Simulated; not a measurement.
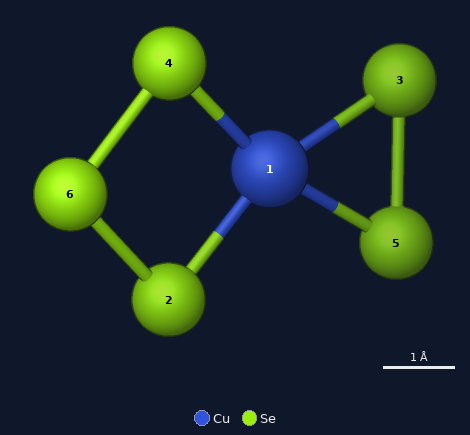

**Figure 1.** The structure as given in the input (ball-and-stick view, seen at a tilt; atoms are numbered from 1 in the order of the input). Sticks mark near contacts. Bond lengths as drawn: Cu–Se 2.33 to 2.41 Å and Se–Se 2.31 to 2.36 Å.

## Run report: CuSe$_{5}$, single-point calculation

CuSe$_{5}$, multiplicity 2, computed with UHF-MP2, frozen core with 3s3p of Cu, Zn/def2-SVP.

The geometry comes from this level: PBE-D4/def2-SVP.

### The input
```yaml
crystal:
  periodic: [false, false, false]
  atoms:
    - {symbol: Cu, position_ang: [-0.088539, 0.322139, 0.204522]}
    - {symbol: Se, position_ang: [0.850621, -0.295141, -1.882151]}
    - {symbol: Se, position_ang: [-1.011984, 1.766739, 1.892995]}
    - {symbol: Se, position_ang: [-0.447118, -1.912721, 0.863092]}
    - {symbol: Se, position_ang: [0.171851, 2.640294, 0.118297]}
    - {symbol: Se, position_ang: [0.525178, -2.521310, -1.196754]}
basis:
  gaussian: {orbitals: def2-SVP, initial_orbitals: start.molden}
magnetization: {spin_polarized: true, initial_magnetization: 1}
correlation: {method: mp2, frozen_orbitals: {Cu: 9, Se: 9}}
scf: {omitted_lower_state_checks: [starts]}
output: {orbitals: {seedname: orbitals}}
```

Run on 4 threads of Arm Neoverse V2, 23 GiB of memory available, shared host.

Command:
```bash
dft run in.yaml --threads 4 --pin off --events-out ev --progress --plain --max-ram 4787MiB
```

### Output
```
Functional definition: HF
  name "HF"
  cite "Fock, Z. Phys. 61, 126 (1930) doi:10.1007/BF01340294"
  parent pbe
  exchange = exact_x
  correlation = 0
these checks for a lower state are left out or cut short: starts
1883 factors; integrals over basis functions are off by at most 8.3e-4 eV
mean field evaluation 1: about -371065.6524 eV, gradient 2.1e1 eV
mean field evaluation 2: about -371067.1969 eV, gradient 1.6e0 eV
mean field evaluation 4: about -371068.2948 eV, gradient 2.7e0 eV
mean field evaluation 8: about -371068.9520 eV, gradient 9.4e-2 eV
mean field -371068.95268244 eV, -13636.5324915097 hartree, gradient 2.4e-6 eV, S^2 1.802483; 0 other end points of the search recorded, 0 dependent functions left out
54 core orbitals not correlated: weight in the atoms' cores, before any rotation towards them, 1.000 or more for the frozen orbitals, at most 0.000 for the correlated occupied ones
reference -371068.95268244 eV, -13636.5324915097 hartree; 46, 45 occupied and 91, 92 virtual orbitals, 1883 factors
second order -38.17752170 eV of doubles, -0.00000000 eV of singles
Total energy: -371107.13020414 eV, -13637.9354895547 hartree
Checks for a lower state left out: starts
```

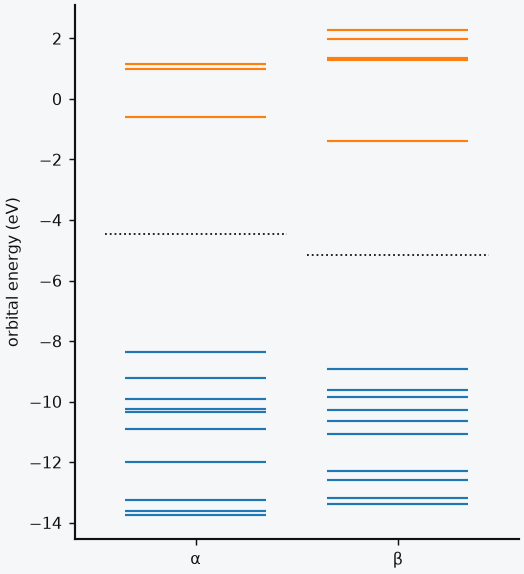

**Figure 2.** Orbital energies near the frontier for α and β spins; the dotted line parts filled from empty levels, and levels within 0.02 eV of each other stand side by side. α: highest filled −8.35 eV, lowest empty −0.60 eV, 7.75 eV apart; β: highest filled −8.91 eV, lowest empty −1.38 eV, 7.53 eV apart.

### Summary

| quantity | value |
| --- | --- |
| outcome | converged |
| total energy | −371107.1302 eV |
| mean-field energy | −371068.9527 eV |
| ⟨S²⟩ | 1.802 |
| SCF solution under orbital rotations | stable |
| HOMO (either spin) | −8.35 eV |
| LUMO (either spin) | −1.38 eV |
| wall time | 30 s (CPU time 1.9 min) |
| peak memory | 1.6 GiB |

### Notes

⟨S²⟩ is 1.80 against 0.75 for a pure state: the solution is spin-contaminated.
